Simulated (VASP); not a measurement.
**A VASP study of VCrO4 (optB86b-vdW + U): structure first, properties next**

How well does optB86b-vdW + U reproduce what experiment finds for VCrO4? The cell is relaxed first, and properties follow on it. The steps: full relaxation (optB86b-vdW + U), second relaxation, density, ELF and potential (optB86b-vdW + U), band structure (optB86b-vdW + U), total and projected DOS (optB86b-vdW + U) and zone-centre phonons (optB86b-vdW + U). The start is a cell from a database of measured crystal structures.

Main program and level: VASP 6.6.1; optB86b-vdW, DFT+U (Cr d 4 eV, V d 5 eV), spin-polarised from a ferromagnetic start; plane waves and PAW (V_sv, Cr_pv, O).

**What experiment says.**

“High-pressure characterization of multifunctional CrVO4” (2020, arxiv:2004.08072) reports for CrVO4, orthorhombic CrVO4-type (phase III), by powder XRD (solid-state synthesised polycrystal, 300 K): lattice constant a (a, Cmcm cell) 5.568 ± 0.004 Å [atomic positions fixed to database values, not refined]; lattice constant b (b, Cmcm cell) 8.208 ± 0.007 Å [atomic positions fixed to database values, not refined]; lattice constant c (c, Cmcm cell) 5.977 ± 0.003 Å [atomic positions fixed to database values, not refined].

### 1. Set-up

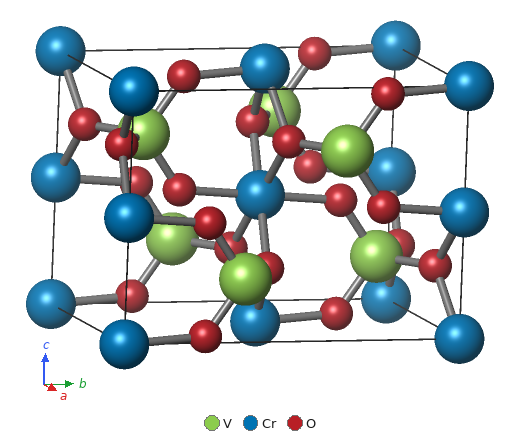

The cell as given, slightly off an axis (vanadium green, chromium blue, oxygen red). This picture shows the conventional cell, with its axes. Some periodic images of atoms are drawn too.

Coordinates:

```xyz
12
Lattice="2.7840 -4.1040 0.0000 2.7840 4.1040 0.0000 0.0000 0.0000 5.9770" Properties=species:S:1:pos:R:3 pbc="T T T"
V     2.7840   -1.1902    1.4943
V     2.7840    1.1902    4.4828
Cr    0.0000    0.0000    0.0000
Cr    0.0000    0.0000    2.9885
O     2.7840   -2.1259    0.1554
O     2.7840    2.1259    3.1439
O     2.7840    2.1259    5.8216
O     2.7840   -2.1259    2.8331
O     4.1816   -0.2052    1.4943
O     1.3864    0.2052    4.4828
O     4.1816    0.2052    4.4828
O     1.3864   -0.2052    1.4943
```

### 2. Full relaxation (optB86b-vdW + U)

The start need not lie at this functional's minimum. ISIF = 3 frees volume, shape and positions, and EDIFFG sets the threshold on forces and stress at which the search stops. optB86b-vdW pairs nonlocal correlation with a less repulsive exchange of B86b form. LUSE_VDW switches on a nonlocal correlation term for dispersion. A Hubbard U penalises fractional filling of the localised shell, which semilocal functionals favour.

Contents of INCAR:

```
SYSTEM = VCrO4
PREC = Accurate
ENCUT = 520
EDIFF = 1E-06
NELM = 100
ISMEAR = 0
SIGMA = 0.05
LREAL = .FALSE.
ALGO = Normal
GGA = MK
AGGAC = 0
LUSE_VDW = .TRUE.
PARAM1 = 0.1234
PARAM2 = 1
LASPH = .TRUE.
NBANDS = 73
ISPIN = 2
MAGMOM = 2 2 3 3 0 0 0 0 0 0 0 0
LDAU = .TRUE.
LDAUTYPE = 2
LDAUL = 2 2 -1
LDAUU = 5 4 0
LDAUJ = 0 0 0
LDAUPRINT = 1
LMAXMIX = 4
LORBIT = 11
LWAVE = .FALSE.
LCHARG = .FALSE.
KPAR = 8
IBRION = 2
NSW = 60
ISIF = 3
EDIFFG = -0.01
```

Contents of POSCAR:

```
VCrO4
1.0
    2.7840000000     -4.1040000000      0.0000000000
    2.7840000000      4.1040000000      0.0000000000
    0.0000000000      0.0000000000      5.9770000000
V Cr O
2 2 8
Direct
    0.6450000000      0.3550000000      0.2500000000
    0.3550000000      0.6450000000      0.7500000000
    0.0000000000      0.0000000000      0.0000000000
    0.0000000000      0.0000000000      0.5000000000
    0.7590000000      0.2410000000      0.0260000000
    0.2410000000      0.7590000000      0.5260000000
    0.2410000000      0.7590000000      0.9740000000
    0.7590000000      0.2410000000      0.4740000000
    0.7760000000      0.7260000000      0.2500000000
    0.2240000000      0.2740000000      0.7500000000
    0.7260000000      0.7760000000      0.7500000000
    0.2740000000      0.2240000000      0.2500000000
```

Contents of KPOINTS:

```
Automatic mesh
0
Gamma
4 4 4
0 0 0
```

The projector-augmented-wave data sets are V_sv, Cr_pv and O (PBE family, release 64).

On the command line:

```
mpirun -np 8 vasp_std
```

Output:

```text
[banner, memory and clock lines left out]
running    8 mpi-ranks, on    1 nodes
 distrk:  each k-point on    1 cores,    8 groups
 distr:  one band on    1 cores,    1 groups

 POSCAR found type information on POSCAR V CrO
 POSCAR found :  3 types and      12 ions
|                                                                             |
|           W    W    AA    RRRRR   N    N  II  N    N   GGGG   !!!           |
|           W    W   A  A   R    R  NN   N  II  NN   N  G    G  !!!           |
|           W    W  A    A  R    R  N N  N  II  N N  N  G       !!!           |
|           W WW W  AAAAAA  RRRRR   N  N N  II  N  N N  G  GGG   !            |
|           WW  WW  A    A  R   R   N   NN  II  N   NN  G    G                |
|           W    W  A    A  R    R  N    N  II  N    N   GGGG   !!!           |
|                                                                             |
|     For optimal performance we recommend to set                             |
|       NCORE = 2 up to number-of-cores-per-socket                            |
|     NCORE specifies how many cores store one orbital (NPAR=cpu/NCORE).      |
|     This setting can greatly improve the performance of VASP for DFT.       |
|     The default, NCORE=1 might be grossly inefficient on modern             |
|     multi-core architectures or massively parallel machines. Do your        |
|     Unfortunately you need to use the default for GW and RPA                |
|     calculations (for HF NCORE is supported but not extensively tested      |
|     yet).                                                                   |
|                                                                             |

|                                                                             |
|               ----> ADVICE to this user running VASP <----                  |
|                                                                             |
|     You have switched on vdW-DFT.                                           |
|     This routine was written and supplied by Jiri Klimes. We recommend      |
|     that you carefully read and cite the following publications:            |
|       J. Klimes, D.R. Bowler, A. Michelides                                 |
|          J. Phys.: Cond Matt. 22 022201 (2010)                              |
|       J. Klimes, D.R. Bowler, A. Michelides                                 |
|          Phys. Rev. B. 83, 195131 (2011)                                    |
|     and references therein.                                                 |
|                                                                             |

|                                                                             |
|               ----> ADVICE to this user running VASP <----                  |
|                                                                             |
|     You enforced a specific xc type in the INCAR file but a different       |
|     [... a line on the potential file left out ...]
|     I HOPE YOU KNOW WHAT YOU ARE DOING!                                     |
|                                                                             |

 LDA part: xc-table for (Slater+PW92), standard interpolation
 POSCAR, INCAR and KPOINTS ok, starting setup
 FFT: planning ... GRIDC
 FFT: planning ... GRID_SOFT
 FFT: planning ... GRID
 WAVECAR not read
 entering main loop
       N       E                     dE             d eps       ncg     rms          rms(c)
DAV:   1     0.136513788804E+04    0.13651E+04   -0.53252E+04  6140   0.145E+03
DAV:   2     0.424110654978E+02   -0.13227E+04   -0.12273E+04  6375   0.465E+02
DAV:   3    -0.863891535346E+02   -0.12880E+03   -0.12599E+03  6732   0.160E+02
DAV:   4    -0.893029856654E+02   -0.29138E+01   -0.29033E+01  6928   0.254E+01
DAV:   5    -0.893566063946E+02   -0.53621E-01   -0.53575E-01  8549   0.309E+00    0.863E+01
DAV:   6    -0.670730004539E+02    0.22284E+02   -0.13488E+02  7555   0.837E+01    0.326E+01
DAV:   7    -0.670783057026E+02   -0.53052E-02   -0.68443E+01  6704   0.691E+01    0.402E+01
DAV:   8    -0.640096354682E+02    0.30687E+01   -0.67324E+00  6895   0.162E+01    0.212E+01
DAV:   9    -0.628309508984E+02    0.11787E+01   -0.23267E+00  7956   0.150E+01    0.389E+00
DAV:  10    -0.628870919032E+02   -0.56141E-01   -0.53272E-01  6838   0.330E+00    0.203E+00
DAV:  11    -0.628658336490E+02    0.21258E-01   -0.11286E-01  7170   0.177E+00    0.592E-01
DAV:  12    -0.628674449430E+02   -0.16113E-02   -0.85600E-03  6950   0.516E-01    0.371E-01
DAV:  13    -0.628677262344E+02   -0.28129E-03   -0.17062E-03  6790   0.234E-01    0.210E-01
DAV:  14    -0.628683593698E+02   -0.63314E-03   -0.70099E-04  6910   0.189E-01    0.144E-01
DAV:  15    -0.628683650775E+02   -0.57077E-05   -0.21774E-04  6714   0.107E-01    0.466E-02
DAV:  16    -0.628683832884E+02   -0.18211E-04   -0.39645E-05  6732   0.279E-02    0.292E-02
DAV:  17    -0.628683997839E+02   -0.16495E-04   -0.23029E-05  7257   0.221E-02    0.126E-02
DAV:  18    -0.628684022526E+02   -0.24687E-05   -0.67705E-06  5934   0.111E-02    0.881E-03
DAV:  19    -0.628684027118E+02   -0.45920E-06   -0.21568E-06  4318   0.700E-03
   1 F= -.62868403E+02 E0= -.62868403E+02  d E =-.628684E+02  mag=     6.0000
 curvature:   0.00 expect dE= 0.000E+00 dE for cont linesearch  0.000E+00
 trial: gam= 0.00000 g(F)=  0.416E+01 g(S)=  0.187E+01 ort = 0.000E+00 (trialstep = 0.100E+01)
 search vector abs. value=  0.603E+01
 bond charge predicted
       N       E                     dE             d eps       ncg     rms          rms(c)
DAV:   1    -0.783586018795E+02   -0.15490E+02   -0.14985E+03  6141   0.208E+02    0.104E+03
DAV:   2    -0.106896305089E+03   -0.28538E+02   -0.41759E+02  7131   0.154E+02    0.121E+03
DAV:   3    -0.724858771071E+02    0.34410E+02   -0.41950E+01  6849   0.409E+01    0.394E+02
DAV:   4    -0.615668152807E+02    0.10919E+02   -0.29276E+01  7476   0.303E+01    0.253E+02
DAV:   5    -0.622475628769E+02   -0.68075E+00   -0.83043E+00  6509   0.202E+01    0.230E+02
DAV:   6    -0.622030315821E+02    0.44531E-01   -0.33140E+00  6859   0.131E+01    0.166E+02
DAV:   7    -0.614419408131E+02    0.76109E+00   -0.91479E-01  6531   0.752E+00    0.831E+01
DAV:   8    -0.611468219950E+02    0.29512E+00   -0.65106E-01  7701   0.694E+00    0.903E+00
DAV:   9    -0.611140647249E+02    0.32757E-01   -0.16777E-01  6628   0.185E+00    0.381E+00
DAV:  10    -0.610973861125E+02    0.16679E-01   -0.25238E-02  6905   0.940E-01    0.305E+00
DAV:  11    -0.610974359887E+02   -0.49876E-04   -0.21126E-02  6848   0.662E-01    0.288E+00
DAV:  12    -0.611003004215E+02   -0.28644E-02   -0.19774E-02  6980   0.674E-01    0.879E-01
DAV:  13    -0.611014740372E+02   -0.11736E-02   -0.44404E-03  6878   0.303E-01    0.980E-01
DAV:  14    -0.611020698771E+02   -0.59584E-03   -0.14325E-03  6687   0.192E-01    0.259E-01
DAV:  15    -0.611026243190E+02   -0.55444E-03   -0.25686E-03  7198   0.234E-01    0.808E-01
DAV:  16    -0.611027513059E+02   -0.12699E-03   -0.56194E-04  7192   0.104E-01    0.948E-02
DAV:  17    -0.611027938533E+02   -0.42547E-04   -0.17303E-04  6862   0.471E-02    0.171E-01
DAV:  18    -0.611028040239E+02   -0.10171E-04   -0.47109E-05  6877   0.230E-02    0.491E-02
DAV:  19    -0.611028069902E+02   -0.29662E-05   -0.83357E-06  6044   0.124E-02    0.164E-02
DAV:  20    -0.611028078622E+02   -0.87206E-06   -0.98920E-07  3926   0.517E-03
   2 F= -.61102808E+02 E0= -.61102808E+02  d E =0.176559E+01  mag=     6.0000
[... from here on, the cycles between the ionic steps are left out ...]
   3 F= -.63811703E+02 E0= -.63811703E+02  d E =-.943301E+00  mag=     6.0000
   4 F= -.63814694E+02 E0= -.63814694E+02  d E =-.946291E+00  mag=     6.0000
   5 F= -.63814807E+02 E0= -.63814807E+02  d E =-.946404E+00  mag=     6.0000
   6 F= -.63801102E+02 E0= -.63801102E+02  d E =0.137050E-01  mag=     6.0000
   7 F= -.63852332E+02 E0= -.63852332E+02  d E =-.375256E-01  mag=     6.0000
   8 F= -.63870981E+02 E0= -.63870981E+02  d E =-.186485E-01  mag=     6.0000
   9 F= -.63870981E+02 E0= -.63870981E+02  d E =-.186486E-01  mag=     6.0000
  10 F= -.63878452E+02 E0= -.63878452E+02  d E =-.747090E-02  mag=     6.0000
  11 F= -.63880728E+02 E0= -.63880728E+02  d E =-.974726E-02  mag=     6.0000
  12 F= -.63884151E+02 E0= -.63884151E+02  d E =-.342215E-02  mag=     6.0000
  13 F= -.63884205E+02 E0= -.63884205E+02  d E =-.347620E-02  mag=     6.0000
  14 F= -.63885379E+02 E0= -.63885379E+02  d E =-.117452E-02  mag=     6.0000
  15 F= -.63885420E+02 E0= -.63885420E+02  d E =-.121515E-02  mag=     6.0000
  16 F= -.63886088E+02 E0= -.63886088E+02  d E =-.668468E-03  mag=     6.0000
  17 F= -.63886118E+02 E0= -.63886118E+02  d E =-.698322E-03  mag=     6.0000
  18 F= -.63886361E+02 E0= -.63886361E+02  d E =-.242574E-03  mag=     6.0000
  19 F= -.63886524E+02 E0= -.63886524E+02  d E =-.405901E-03  mag=     6.0000
  20 F= -.63886662E+02 E0= -.63886662E+02  d E =-.137729E-03  mag=     6.0000
  21 F= -.63886690E+02 E0= -.63886690E+02  d E =-.165630E-03  mag=     6.0000
  22 F= -.63886696E+02 E0= -.63886696E+02  d E =-.171998E-03  mag=     6.0000
  23 F= -.63886701E+02 E0= -.63886701E+02  d E =-.176644E-03  mag=     6.0000
  24 F= -.63886698E+02 E0= -.63886698E+02  d E =-.174372E-03  mag=     6.0000
  25 F= -.63886700E+02 E0= -.63886700E+02  d E =-.176301E-03  mag=     6.0000
  26 F= -.63886700E+02 E0= -.63886700E+02  d E =-.176176E-03  mag=     6.0000
  27 F= -.63886758E+02 E0= -.63886758E+02  d E =-.580901E-04  mag=     6.0000
  28 F= -.63886870E+02 E0= -.63886870E+02  d E =-.169928E-03  mag=     6.0000
  29 F= -.63886813E+02 E0= -.63886813E+02  d E =-.112869E-03  mag=     6.0000
  30 F= -.63886891E+02 E0= -.63886891E+02  d E =-.191048E-03  mag=     6.0000
  31 F= -.63886939E+02 E0= -.63886939E+02  d E =-.479333E-04  mag=     6.0000
  32 F= -.63887034E+02 E0= -.63887034E+02  d E =-.142451E-03  mag=     6.0000
  33 F= -.63887013E+02 E0= -.63887013E+02  d E =-.122046E-03  mag=     6.0000
  34 F= -.63887063E+02 E0= -.63887063E+02  d E =-.172177E-03  mag=     6.0000
  35 F= -.63887109E+02 E0= -.63887109E+02  d E =-.455242E-04  mag=     6.0000
  36 F= -.63887116E+02 E0= -.63887116E+02  d E =-.521899E-04  mag=     6.0000
 curvature:  -0.75 expect dE=-0.465E-04 dE for cont linesearch -0.901E-07
 trial: gam= 0.26076 g(F)=  0.405E-04 g(S)=  0.220E-04 ort =-0.107E-04 (trialstep = 0.280E+00)
 search vector abs. value=  0.121E-03
 bond charge predicted
       N       E                     dE             d eps       ncg     rms          rms(c)
DAV:   1    -0.638871259176E+02   -0.10094E-04   -0.22633E-03  6541   0.304E-01    0.201E-02
DAV:   2    -0.638871327857E+02   -0.68681E-05   -0.11957E-04  6625   0.547E-02    0.221E-02
DAV:   3    -0.638871314256E+02    0.13601E-05   -0.57195E-06  6316   0.184E-02    0.754E-03
DAV:   4    -0.638871308771E+02    0.54851E-06   -0.19317E-06  4579   0.105E-02
  37 F= -.63887131E+02 E0= -.63887131E+02  d E =-.153292E-04  mag=     6.0000
 ZBRENT: can't locate minimum, use default step
 trial-energy change:   -0.000015  1 .order   -0.000016   -0.000017   -0.000015
 step:   1.1213(harm=  2.1241)  dis= 0.00110  next Energy=   -63.887179 (dE=-0.634E-04)
 reached required accuracy - stopping structural energy minimisation
```

The job ended after 90 min (8 MPI ranks of AMD EPYC 7R43, shared host; peak memory 8 GiB).

Lines that name or quote the potential files are left out of all logs, and their timing lines are given in words.

(Continued in part 2 of 8.)

[Lines on the potential files, build, host, timing and source positions are cut from VASP's logs without a mark.]

[Logs are printed without paths, hosts, clocks, repeated set-up lines and the standing remarks that a program may print on its own settings, such as how far it seeks lower states.]

[Hosts, paths, dates, database ids (printed as entryN), source tags and the programs' standing remarks are cut or masked in the printed files.]

[A measured line is paired with the nearest computed mode of its activity, which favours agreement.]

[In band tables of VASP the shares of atoms and orbitals are scaled to a sum of 1 inside the atoms' spheres.]
